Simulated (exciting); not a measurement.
# Core excitons at the Cl L₂,₃ edge of TlCl

How far do the exchange and direct terms reshape the Cl L₂,₃ edge of TlCl?

Method: X-ray absorption, core-level Bethe-Salpeter equation, exchange and statically screened direct term, Tamm-Dancoff, all-electron LAPW+lo PBE, in exciting sodium.

The database entry behind the starting cell differs from later determinations by our own check (0.1 to 0.3 % short, probably kX units), so it need not match the best structure at ambient conditions.

**1. The starting structure**

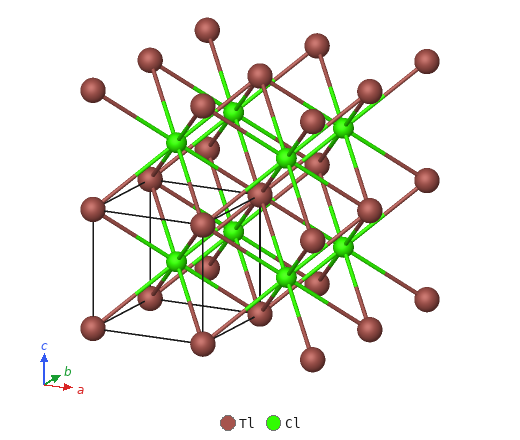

Start, viewed from a free direction; thallium brown, chlorine green. 2×2×2 cells are drawn. Some periodic images of atoms are drawn too.

Structure file:

```cif
data_structure
_symmetry_space_group_name_H-M 'Pm-3m'
_symmetry_Int_Tables_number 221
_cell_length_a 3.8340
_cell_length_b 3.8340
_cell_length_c 3.8340
_cell_angle_alpha 90.000
_cell_angle_beta 90.000
_cell_angle_gamma 90.000
_cell_volume 56.36
loop_
_atom_site_label
_atom_site_type_symbol
_atom_site_symmetry_multiplicity
_atom_site_Wyckoff_symbol
_atom_site_fract_x
_atom_site_fract_y
_atom_site_fract_z
_atom_site_occupancy
Tl1 Tl 1 a 0.00000 0.00000 0.00000 1
Cl1 Cl 1 b 0.50000 0.50000 0.50000 1
```

Differences between curves are given as r.m.s. difference over r.m.s. height.

**2. Ground state**

The species files are the program's own, with muffin-tin radii set in the input.

File input.xml:

```
<input>
  <title>TlCl</title>
  <structure speciespath="." autormt="false" epslat="1.0e-5">
    <crystal>
      <basevect>7.2452099605 0.0000000000 0.0000000000</basevect>
      <basevect>0.0000000000 7.2452099605 0.0000000000</basevect>
      <basevect>0.0000000000 0.0000000000 7.2452099605</basevect>
    </crystal>
    <species speciesfile="Tl.xml" rmt="2.300">
      <atom coord="0.0000000000 0.0000000000 0.0000000000"/>
    </species>
    <species speciesfile="Cl.xml" rmt="2.300">
      <atom coord="0.5000000000 0.5000000000 0.5000000000"/>
    </species>
  </structure>
  <groundstate do="fromscratch" xctype="GGA_PBE" ngridk="4 4 4" rgkmax="7" gmaxvr="14" nempty="8" swidth="0.001" maxscl="100" epsengy="1e-5"/>
</input>
```

The run is started by

```console
> OMP_NUM_THREADS=1 mpirun -n 2 exciting
```

Log:

```text
EXCITING SODIUM started
********************************************************************************
* Ground-state run starting from atomic densities                              *
********************************************************************************
+ Starting initialization                                                      +
 Lattice vectors (cartesian) :
      7.2452099605      0.0000000000      0.0000000000
      0.0000000000      7.2452099605      0.0000000000
      0.0000000000      0.0000000000      7.2452099605
 Reciprocal lattice vectors (cartesian) :
      0.8672192168      0.0000000000      0.0000000000
      0.0000000000      0.8672192168      0.0000000000
      0.0000000000      0.0000000000      0.8672192168
 Unit cell volume                           :     380.3232945788
 Brillouin zone volume                      :       0.6522088365
 Species :    1 (Tl)
     parameters loaded from                 :    Tl.xml
     name                                   :    thallium
     nuclear charge                         :     -81.00000000
     electronic charge                      :      81.00000000
     atomic mass                            :  372567.96410000
     muffin-tin radius                      :       2.30000000
     # of radial points in muffin-tin       :     600
     atomic positions (lattice) :
       1 :   0.00000000  0.00000000  0.00000000
 Species :    2 (Cl)
     parameters loaded from                 :    Cl.xml
     name                                   :    chlorine
     nuclear charge                         :     -17.00000000
     electronic charge                      :      17.00000000
     atomic mass                            :   64626.31859000
     muffin-tin radius                      :       2.30000000
     # of radial points in muffin-tin       :     300
     atomic positions (lattice) :
       1 :   0.50000000  0.50000000  0.50000000
 Total number of atoms per unit cell        :       2
 Spin treatment                             :    spin-unpolarised
 Number of Bravais lattice symmetries       :      48
 Number of crystal symmetries               :      48
 k-point grid                               :       4    4    4
 Total number of k-points                   :      10
 k-point set is reduced with crystal symmetries
 R^MT_min * |G+k|_max (rgkmax)              :       7.00000000
 Species with R^MT_min                      :       1 (Tl)
 Maximum |G+k| for APW functions            :       3.04347826
 Maximum |G| for potential and density      :      14.00000000
 G-vector grid sizes                        :      36    36    36
 Total number of G-vectors                  :   17557
 Maximum angular momentum used for
     APW functions                          :       8
     computing H and O matrix elements      :       8
     potential and density                  :       8
     inner part of muffin-tin               :       2
 Total nuclear charge                       :     -98.00000000
 Total electronic charge                    :      98.00000000
 Total core charge                          :      72.00000000
 Total valence charge                       :      26.00000000
 Number of empty states                     :       8
 Total number of valence states             :      22
 Maximum Hamiltonian size                   :     213
 Maximum number of plane-waves              :     192
 Total number of local-orbitals             :      21
 Exchange-correlation type                  :      20
     Perdew-Burke-Ernzerhof, Phys. Rev. Lett. 77, 3865 (1996)
     Generalised gradient approximation (GGA)
 Smearing scheme                            :    Gaussian
 Smearing width                             :       0.00100000
 Using multisecant Broyden potential mixing
+ Ending initialization                                                        +
********************************************************************************
* Groundstate module started                                                   *
********************************************************************************
 Output level for this task is set to normal
+ Self-consistent loop started                                                 +
 Density and potential initialised from atomic data
+ SCF iteration number :    1                                                  +
 Total energy                               :    -20741.74688518
 _______________________________________________________________
 Fermi energy                               :         0.12812215
 Kinetic energy                             :     23986.88312911
 Coulomb energy                             :    -44318.41407000
 Exchange energy                            :      -404.58314523
 Correlation energy                         :        -5.63279906
 DOS at Fermi energy (states/Ha/cell)       :         0.00000000
 Electron charges :
     core                                   :        72.00000000
     core leakage                           :         0.00073882
     valence                                :        26.00000000
     interstitial                           :         3.60245121
     charge in muffin-tin spheres :
                  atom     1    Tl          :        78.21472807
                  atom     2    Cl          :        16.18282072
     total charge in muffin-tins            :        94.39754879
     total charge                           :        98.00000000
 Estimated fundamental gap                  :         0.10280707
        valence-band maximum at    3      0.5000  0.0000  0.0000
     conduction-band minimum at    3      0.5000  0.0000  0.0000
[... further iterations ...]
| Convergence targets achieved. Performing final SCF iteration                 +
 Total energy                               :    -20750.12100908
 _______________________________________________________________
 Fermi energy                               :         0.11974682
 Kinetic energy                             :     23978.63816278
 Coulomb energy                             :    -44318.60518570
 Exchange energy                            :      -404.51941345
 Correlation energy                         :        -5.63457272
 DOS at Fermi energy (states/Ha/cell)       :         0.00000000
 Electron charges :
     core                                   :        72.00000000
     core leakage                           :         0.00072674
     valence                                :        26.00000000
     interstitial                           :         3.78831158
     charge in muffin-tin spheres :
                  atom     1    Tl          :        78.32641210
                  atom     2    Cl          :        15.88527632
     total charge in muffin-tins            :        94.21168842
     total charge                           :        98.00000000
 Estimated fundamental gap                  :         0.07735232
        valence-band maximum at    3      0.5000  0.0000  0.0000
     conduction-band minimum at    3      0.5000  0.0000  0.0000
+ Self-consistent loop stopped                                                 +
 STATE.OUT is written
********************************************************************************
* Groundstate module stopped                                                   *
********************************************************************************
 Total time spent (seconds)                 :        21.20
- CAUTION! Warnings have been written in file WARNING.OUT !                    -
| EXCITING SODIUM stopped                                                      =
```

The job ended after 22 s (2 MPI ranks of Arm Neoverse V2, shared host).

The warnings file holds hints only, no warning.

The mesh shows a gap of 2.10 eV. Core levels (Dirac, from the valence top):

| atom | level | energy (eV) |
| --- | --- | --- |
| Cl | 1s1/2 | -2743.0 |
| Cl | 2s1/2 | -244.7 |
| Cl | 2p1/2 | -184.7 |
| Cl | 2p3/2 | -183.0 |

**3. A richer basis for the empty states**

Each species file gets more local orbitals, built from u and its energy derivative at 0.15 Ha and u at 0.9 Ha.

input.xml is that of step 2.

File SPECIES.xml, added lines:

```
<lo l="L">  <!-- L = 0, 1, 2, and 3 from Cs on -->
  <wf matchingOrder="0" trialEnergy="0.1500" searchE="false"/>
  <wf matchingOrder="1" trialEnergy="0.1500" searchE="false"/>
  <wf matchingOrder="0" trialEnergy="0.9000" searchE="false"/>
</lo>
```

The run is started by

```console
> OMP_NUM_THREADS=1 mpirun -n 2 exciting
```

Log:

```text
EXCITING SODIUM started
********************************************************************************
* Ground-state run starting from atomic densities                              *
********************************************************************************
+ Starting initialization                                                      +
[... lattice and species ...]
 Spin treatment                             :    spin-unpolarised
 Number of Bravais lattice symmetries       :      48
[...]
+ Self-consistent loop stopped                                                 +
 STATE.OUT is written
********************************************************************************
* Groundstate module stopped                                                   *
********************************************************************************
 Total time spent (seconds)                 :        22.27
- CAUTION! Warnings have been written in file WARNING.OUT !                    -
| EXCITING SODIUM stopped                                                      =
[key lines of the parts left out:]
Total energy                               :    -20750.12140583
Fermi energy                               :         0.12000082
```

Run time: 24 s. Hardware: 2 MPI ranks.

Against the first ground state the total energy moves by -5 meV an atom and the gap by -0.02 eV.

(Part 1 of 3 ends here.)

[Banner, clock and machine lines of the logs are left out without a mark of their own.]

[Logs are printed without paths, hosts, clocks, repeated set-up lines and the standing remarks that a program may print on its own settings, such as how far it seeks lower states.]

[Hosts, paths, dates, database ids (printed as entryN), source tags and the programs' standing remarks are cut or masked in the printed files.]
